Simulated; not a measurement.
# AlHF (doublet): PBE, r2SCAN, PBE0, B3LYP, wB97M-V, B2PLYP, RPA-PBE over vertical spin and charge gaps, cc-pVDZ, part 2 of 3

Gaussian basis; cc-pVDZ, all electrons in the functionals, frozen cores in the correlation of double hybrids and RPA. The steps go on from the part before.

### 12 PBE0, charge 1, singlet

Input file in.yaml:

```yaml
crystal:
  periodic: [false, false, false]
  atoms:
    - {symbol: Al, position_ang: [0.000000, -0.115297, 0.645226]}
    - {symbol: F, position_ang: [0.000000, 0.098231, -0.996846]}
    - {symbol: H, position_ang: [0.000000, 1.234843, 1.517246]}
basis:
  gaussian: {orbitals: cc-pVDZ}
total_charge: 1
hamiltonian: {xc: {name: PBE0}}
output: {orbitals: {seedname: orbitals}}
```

Run with:

```sh
> dft run in.yaml --threads 1 --pin off --events-out ev --progress --plain --max-ram 4096MiB --backend cpu
```

What it wrote (excerpt; [...] marks lines left out):

```text
Functional definition: PBE0
  name "PBE0"
  cite "Adamo & Barone, J. Chem. Phys. 110, 6158 (1999) doi:10.1063/1.478522"
  cite "Perdew, Burke & Ernzerhof, Phys. Rev. Lett. 77, 3865 (1996) doi:10.1103/PhysRevLett.77.3865"
  parent pbe
[...]
351 factors; integrals over basis functions are off by at most 1.1e-3 eV
[...]
mean field -9316.01052354 eV, -342.3570721215 hartree, gradient 3.3e-5 eV, S^2 0.000000; 0 other end points of the search recorded, 0 dependent functions left out
reference -9316.01055007 eV, -342.3570730964 hartree; 11, 11 occupied and 26, 26 virtual orbitals, 351 factors
Total energy: -9316.01055007 eV, -342.3570730964 hartree
```

Run time: 0.41 s. Hardware: 1 thread of AMD EPYC 7R13, shared host.

From charge 0, doublet: +8.638 eV.

Orbitals, density, ELF and potential are computed afterwards from the orbital file.

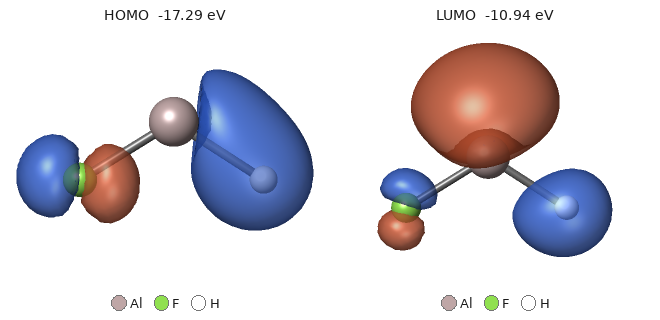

Frontier orbitals at PBE0/cc-pVDZ; each surface holds 70 % of the orbital's density, blue and red mark the sign.

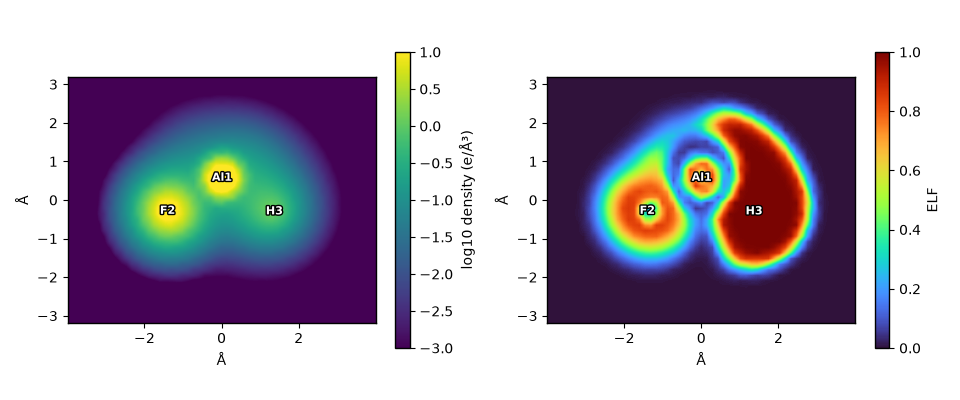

Density (left) and ELF (right) in a plane through or near 3 of the atoms.

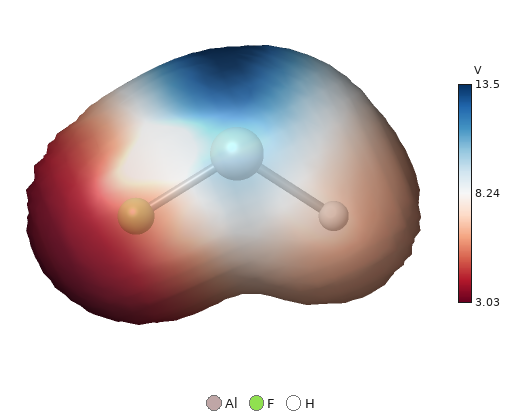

Electrostatic potential on the surface of density 0.002 e/bohr³; red is low, blue high. It runs from 3.03 V near F2 to 13.45 V near Al1.

### 13 PBE0, charge 1, triplet

Changes to in.yaml since step 12:

```diff
@@ -9,2 +9,3 @@
 total_charge: 1
+magnetization: {spin_polarized: true, initial_magnetization: 2}
 hamiltonian: {xc: {name: PBE0}}
```

Launched as before.

What it wrote (excerpt; [...] marks lines left out):

```text
Functional definition: PBE0
  name "PBE0"
  cite "Adamo & Barone, J. Chem. Phys. 110, 6158 (1999) doi:10.1063/1.478522"
  cite "Perdew, Burke & Ernzerhof, Phys. Rev. Lett. 77, 3865 (1996) doi:10.1103/PhysRevLett.77.3865"
  parent pbe
[...]
351 factors; integrals over basis functions are off by at most 1.1e-3 eV
[...]
mean field -9312.27724382 eV, -342.2198766221 hartree, gradient 5.8e-5 eV, S^2 2.006324; 3 other end points of the search recorded, 0 dependent functions left out
reference -9312.27727029 eV, -342.2198775950 hartree; 12, 10 occupied and 25, 27 virtual orbitals, 351 factors
Total energy: -9312.27727029 eV, -342.2198775950 hartree
```

It took 1.1 s on 1 thread of AMD EPYC 7R13, shared host.

From the report: ⟨S²⟩ of the determinant 2.006 (pure triplet: 2.00).

From charge 0, doublet: +12.372 eV.

### 14 B3LYP, charge 0, doublet

Changes to in.yaml since step 13:

```diff
@@ -8,5 +8,3 @@
   gaussian: {orbitals: cc-pVDZ}
-total_charge: 1
-magnetization: {spin_polarized: true, initial_magnetization: 2}
-hamiltonian: {xc: {name: PBE0}}
-output: {orbitals: {seedname: orbitals}}
+magnetization: {spin_polarized: true, initial_magnetization: 1}
+hamiltonian: {xc: {name: B3LYP}}
```

Same command.

What it wrote (excerpt; [...] marks lines left out):

```text
Functional definition: B3LYP
  name "B3LYP"
  cite "Stephens, Devlin, Chabalowski & Frisch, J. Phys. Chem. 98, 11623 (1994) doi:10.1021/j100096a001"
  cite "Becke, Phys. Rev. A 38, 3098 (1988) doi:10.1103/PhysRevA.38.3098"
  cite "Lee, Yang & Parr, Phys. Rev. B 37, 785 (1988) doi:10.1103/PhysRevB.37.785"
  cite "Vosko, Wilk & Nusair, Can. J. Phys. 58, 1200 (1980) doi:10.1139/p80-159"
[...]
353 factors; integrals over basis functions are off by at most 1.1e-3 eV
[...]
mean field -9331.00806102 eV, -342.9082214580 hartree, gradient 5.4e-5 eV, S^2 0.753166; 0 other end points of the search recorded, 0 dependent functions left out
reference -9331.00825486 eV, -342.9082285815 hartree; 12, 11 occupied and 25, 26 virtual orbitals, 353 factors
Total energy: -9331.00825486 eV, -342.9082285815 hartree
```

Run time: 0.76 s. Hardware: 1 thread of AMD EPYC 7R13, shared host.

From the report: ⟨S²⟩ of the determinant 0.753 (pure doublet: 0.75).

### 15 B3LYP, charge 0, quartet

Changes to in.yaml since step 14:

```diff
@@ -8,3 +8,3 @@
   gaussian: {orbitals: cc-pVDZ}
-magnetization: {spin_polarized: true, initial_magnetization: 1}
+magnetization: {spin_polarized: true, initial_magnetization: 3}
 hamiltonian: {xc: {name: B3LYP}}
```

Same command.

What it wrote (excerpt; [...] marks lines left out):

```text
Functional definition: B3LYP
  name "B3LYP"
  cite "Stephens, Devlin, Chabalowski & Frisch, J. Phys. Chem. 98, 11623 (1994) doi:10.1021/j100096a001"
  cite "Becke, Phys. Rev. A 38, 3098 (1988) doi:10.1103/PhysRevA.38.3098"
  cite "Lee, Yang & Parr, Phys. Rev. B 37, 785 (1988) doi:10.1103/PhysRevB.37.785"
  cite "Vosko, Wilk & Nusair, Can. J. Phys. 58, 1200 (1980) doi:10.1139/p80-159"
[...]
353 factors; integrals over basis functions are off by at most 1.1e-3 eV
[...]
mean field -9324.89183676 eV, -342.6834543622 hartree, gradient 8.5e-6 eV, S^2 3.753396; 2 other end points of the search recorded, 0 dependent functions left out
reference -9324.89203810 eV, -342.6834617613 hartree; 13, 10 occupied and 24, 27 virtual orbitals, 353 factors
Total energy: -9324.89203810 eV, -342.6834617613 hartree
```

It took 0.94 s on 1 thread of AMD EPYC 7R13, shared host.

From the report: ⟨S²⟩ of the determinant 3.753 (pure quartet: 3.75).

From charge 0, doublet: +6.116 eV.

### 16 B3LYP, charge 1, singlet

Changes to in.yaml since step 15:

```diff
@@ -8,3 +8,3 @@
   gaussian: {orbitals: cc-pVDZ}
-magnetization: {spin_polarized: true, initial_magnetization: 3}
+total_charge: 1
 hamiltonian: {xc: {name: B3LYP}}
```

The command is unchanged.

What it wrote (excerpt; [...] marks lines left out):

```text
Functional definition: B3LYP
  name "B3LYP"
  cite "Stephens, Devlin, Chabalowski & Frisch, J. Phys. Chem. 98, 11623 (1994) doi:10.1021/j100096a001"
  cite "Becke, Phys. Rev. A 38, 3098 (1988) doi:10.1103/PhysRevA.38.3098"
  cite "Lee, Yang & Parr, Phys. Rev. B 37, 785 (1988) doi:10.1103/PhysRevB.37.785"
  cite "Vosko, Wilk & Nusair, Can. J. Phys. 58, 1200 (1980) doi:10.1139/p80-159"
[...]
351 factors; integrals over basis functions are off by at most 1.1e-3 eV
[...]
mean field -9322.37982522 eV, -342.5911396409 hartree, gradient 2.6e-5 eV, S^2 0.000000; 0 other end points of the search recorded, 0 dependent functions left out
reference -9322.38001607 eV, -342.5911466546 hartree; 11, 11 occupied and 26, 26 virtual orbitals, 351 factors
Total energy: -9322.38001607 eV, -342.5911466546 hartree
```

Wall time 0.43 s (1 thread of AMD EPYC 7R13, shared host).

From charge 0, doublet: +8.628 eV.

### 17 B3LYP, charge 1, triplet

Changes to in.yaml since step 16:

```diff
@@ -9,2 +9,3 @@
 total_charge: 1
+magnetization: {spin_polarized: true, initial_magnetization: 2}
 hamiltonian: {xc: {name: B3LYP}}
```

Same command.

What it wrote (excerpt; [...] marks lines left out):

```text
Functional definition: B3LYP
  name "B3LYP"
  cite "Stephens, Devlin, Chabalowski & Frisch, J. Phys. Chem. 98, 11623 (1994) doi:10.1021/j100096a001"
  cite "Becke, Phys. Rev. A 38, 3098 (1988) doi:10.1103/PhysRevA.38.3098"
  cite "Lee, Yang & Parr, Phys. Rev. B 37, 785 (1988) doi:10.1103/PhysRevB.37.785"
  cite "Vosko, Wilk & Nusair, Can. J. Phys. 58, 1200 (1980) doi:10.1139/p80-159"
[...]
351 factors; integrals over basis functions are off by at most 1.1e-3 eV
[...]
mean field -9318.56038509 eV, -342.4507778051 hartree, gradient 2.6e-5 eV, S^2 2.006806; 3 other end points of the search recorded, 0 dependent functions left out
reference -9318.56057018 eV, -342.4507846068 hartree; 12, 10 occupied and 25, 27 virtual orbitals, 351 factors
Total energy: -9318.56057018 eV, -342.4507846068 hartree
```

Run time: 1 s. Hardware: 1 thread of AMD EPYC 7R13, shared host.

From the report: ⟨S²⟩ of the determinant 2.007 (pure triplet: 2.00).

From charge 0, doublet: +12.448 eV.

### 18 wB97M-V, charge 0, doublet

Changes to in.yaml since step 17:

```diff
@@ -8,4 +8,4 @@
   gaussian: {orbitals: cc-pVDZ}
-total_charge: 1
-magnetization: {spin_polarized: true, initial_magnetization: 2}
-hamiltonian: {xc: {name: B3LYP}}
+magnetization: {spin_polarized: true, initial_magnetization: 1}
+hamiltonian: {xc: {name: wB97M-V}}
+output: {forces: true, orbitals: {seedname: orbitals}}
```

Same command.

What it wrote:

```text
Functional definition: wB97M-V
  name "wB97M-V"
  cite "Mardirossian & Head-Gordon, J. Chem. Phys. 144, 214110 (2016) doi:10.1063/1.4952647"
  cite "Becke, J. Chem. Phys. 107, 8554 (1997) doi:10.1063/1.475007"
  cite "Vydrov & Van Voorhis, J. Chem. Phys. 133, 244103 (2010) doi:10.1063/1.3521275"
  # Of w^i u^j: cxij and so on, Table III.
  parameter omega = 0.3/bohr
  parameter cx = 0.15
  parameter cx01 = 1.007
  parameter cx10 = 0.259
  parameter css00 = 0.443
  parameter css04 = -1.437
  parameter css10 = -4.535
  parameter css20 = -3.390
  parameter css43 = 4.278
  parameter cos00 = 1.000
  parameter cos10 = 1.358
  parameter cos20 = 2.924
  parameter cos21 = -8.812
  parameter cos60 = -1.390
  parameter cos61 = 9.142
  parameter b = 6.0
  parameter c = 0.01
  gx(w, u) = 1 - cx + cx01*u + cx10*w
  gss(w, u) = css00 + css04*u^4 + css10*w + css20*w^2 + css43*w^4*u^3
  gos(w, u) = cos00 + cos10*w + (cos20 + cos21*u)*w^2 + (cos60 + cos61*u)*w^6
  exchange = spin_sum(e_x_unif_sr(omega)*gx(b97_w, b97_u_x)) + cx*exact_x_sr(omega) + exact_x_lr(omega)
  correlation = spin_sum(e_c_pw_mod_same_spin*gss(b97_w, b97_u_same))
      + integral(e_c_pw_mod_opposite_spin*gos(b97_w_opposite, b97_u_opposite)) + vv10(b, c)
353 factors; integrals over basis functions are off by at most 1.1e-3 eV
108 factors; integrals over basis functions are off by at most 1.4e-5 eV
mean field evaluation 1: about -9326.8503 eV, gradient 2.4e1 eV
mean field evaluation 2: about -9326.0474 eV, gradient 3.3e1 eV
mean field evaluation 4: about -9329.1271 eV, gradient 3.8e-1 eV
mean field evaluation 8: about -9329.1526 eV, gradient 5.5e-2 eV
mean field evaluation 16: about -9329.1527 eV, gradient 5.0e-5 eV
mean field -9329.15268901 eV, -342.8400377942 hartree, gradient 5.0e-5 eV, S^2 0.752317; 0 other end points of the search recorded, 0 dependent functions left out
the calculation of the forces begins
reference -9329.15272787 eV, -342.8400392225 hartree; 12, 11 occupied and 25, 26 virtual orbitals, 353 factors
Total energy: -9329.15272787 eV, -342.8400392225 hartree
Atom 0 at     0.000000    -0.115297     0.645226 Å, force     0.000000    -0.296859     1.273104 eV/Å
Atom 1 at     0.000000     0.098231    -0.996846 Å, force    -0.000000     0.195541    -1.307496 eV/Å
Atom 2 at     0.000000     1.234843     1.517246 Å, force     0.000000     0.101318     0.034392 eV/Å
Dipole moment:     0.000000    -0.135846     0.328301 e Å
```

Wall time 3.1 s (1 thread of AMD EPYC 7R13, shared host).

From the report: ⟨S²⟩ of the determinant 0.752 (pure doublet: 0.75).

### 19 wB97M-V, charge 0, quartet

Changes to in.yaml since step 18:

```diff
@@ -8,3 +8,3 @@
   gaussian: {orbitals: cc-pVDZ}
-magnetization: {spin_polarized: true, initial_magnetization: 1}
+magnetization: {spin_polarized: true, initial_magnetization: 3}
 hamiltonian: {xc: {name: wB97M-V}}
```

Same command.

What it wrote:

```text
Functional definition: wB97M-V
  name "wB97M-V"
  cite "Mardirossian & Head-Gordon, J. Chem. Phys. 144, 214110 (2016) doi:10.1063/1.4952647"
  cite "Becke, J. Chem. Phys. 107, 8554 (1997) doi:10.1063/1.475007"
  cite "Vydrov & Van Voorhis, J. Chem. Phys. 133, 244103 (2010) doi:10.1063/1.3521275"
  # Of w^i u^j: cxij and so on, Table III.
  parameter omega = 0.3/bohr
  parameter cx = 0.15
  parameter cx01 = 1.007
  parameter cx10 = 0.259
  parameter css00 = 0.443
  parameter css04 = -1.437
  parameter css10 = -4.535
  parameter css20 = -3.390
  parameter css43 = 4.278
  parameter cos00 = 1.000
  parameter cos10 = 1.358
  parameter cos20 = 2.924
  parameter cos21 = -8.812
  parameter cos60 = -1.390
  parameter cos61 = 9.142
  parameter b = 6.0
  parameter c = 0.01
  gx(w, u) = 1 - cx + cx01*u + cx10*w
  gss(w, u) = css00 + css04*u^4 + css10*w + css20*w^2 + css43*w^4*u^3
  gos(w, u) = cos00 + cos10*w + (cos20 + cos21*u)*w^2 + (cos60 + cos61*u)*w^6
  exchange = spin_sum(e_x_unif_sr(omega)*gx(b97_w, b97_u_x)) + cx*exact_x_sr(omega) + exact_x_lr(omega)
  correlation = spin_sum(e_c_pw_mod_same_spin*gss(b97_w, b97_u_same))
      + integral(e_c_pw_mod_opposite_spin*gos(b97_w_opposite, b97_u_opposite)) + vv10(b, c)
353 factors; integrals over basis functions are off by at most 1.1e-3 eV
108 factors; integrals over basis functions are off by at most 1.4e-5 eV
mean field evaluation 1: about -9321.3877 eV, gradient 1.5e1 eV
mean field evaluation 2: about -9321.1981 eV, gradient 1.9e1 eV
mean field evaluation 4: about -9322.6559 eV, gradient 1.6e0 eV
mean field evaluation 8: about -9322.7539 eV, gradient 1.8e-1 eV
mean field evaluation 16: about -9322.7568 eV, gradient 5.1e-3 eV
mean field -9322.75676556 eV, -342.6049919427 hartree, gradient 4.1e-5 eV, S^2 3.752076; 0 other end points of the search recorded, 0 dependent functions left out
the calculation of the forces begins
reference -9322.75680080 eV, -342.6049932379 hartree; 13, 10 occupied and 24, 27 virtual orbitals, 353 factors
Total energy: -9322.75680080 eV, -342.6049932379 hartree
Atom 0 at     0.000000    -0.115297     0.645226 Å, force     0.000000    -4.103048     0.501367 eV/Å
Atom 1 at     0.000000     0.098231    -0.996846 Å, force    -0.000000     0.878837    -1.799541 eV/Å
Atom 2 at     0.000000     1.234843     1.517246 Å, force     0.000000     3.224212     1.298173 eV/Å
Dipole moment:     0.000000     0.323773     0.498438 e Å
```

Run time: 4 s. Hardware: 1 thread of AMD EPYC 7R13, shared host.

From the report: ⟨S²⟩ of the determinant 3.752 (pure quartet: 3.75).

From charge 0, doublet: +6.396 eV.

### 20 wB97M-V, charge 1, singlet

Changes to in.yaml since step 19:

```diff
@@ -8,4 +8,4 @@
   gaussian: {orbitals: cc-pVDZ}
-magnetization: {spin_polarized: true, initial_magnetization: 3}
+total_charge: 1
 hamiltonian: {xc: {name: wB97M-V}}
-output: {forces: true, orbitals: {seedname: orbitals}}
+output: {orbitals: {seedname: orbitals}}
```

Same command.

What it wrote (excerpt; [...] marks lines left out):

```text
Functional definition: wB97M-V
  name "wB97M-V"
  cite "Mardirossian & Head-Gordon, J. Chem. Phys. 144, 214110 (2016) doi:10.1063/1.4952647"
  cite "Becke, J. Chem. Phys. 107, 8554 (1997) doi:10.1063/1.475007"
  cite "Vydrov & Van Voorhis, J. Chem. Phys. 133, 244103 (2010) doi:10.1063/1.3521275"
  # Of w^i u^j: cxij and so on, Table III.
[...]
  gx(w, u) = 1 - cx + cx01*u + cx10*w
[...]
351 factors; integrals over basis functions are off by at most 1.1e-3 eV
108 factors; integrals over basis functions are off by at most 1.4e-5 eV
[...]
mean field -9320.78128957 eV, -342.5323945391 hartree, gradient 6.4e-5 eV, S^2 0.000000; 0 other end points of the search recorded, 0 dependent functions left out
reference -9320.78133245 eV, -342.5323961150 hartree; 11, 11 occupied and 26, 26 virtual orbitals, 351 factors
Total energy: -9320.78133245 eV, -342.5323961150 hartree
```

Wall time 1.4 s (1 thread of AMD EPYC 7R13, shared host).

From charge 0, doublet: +8.371 eV.

(Continued in part 3 of 3.)
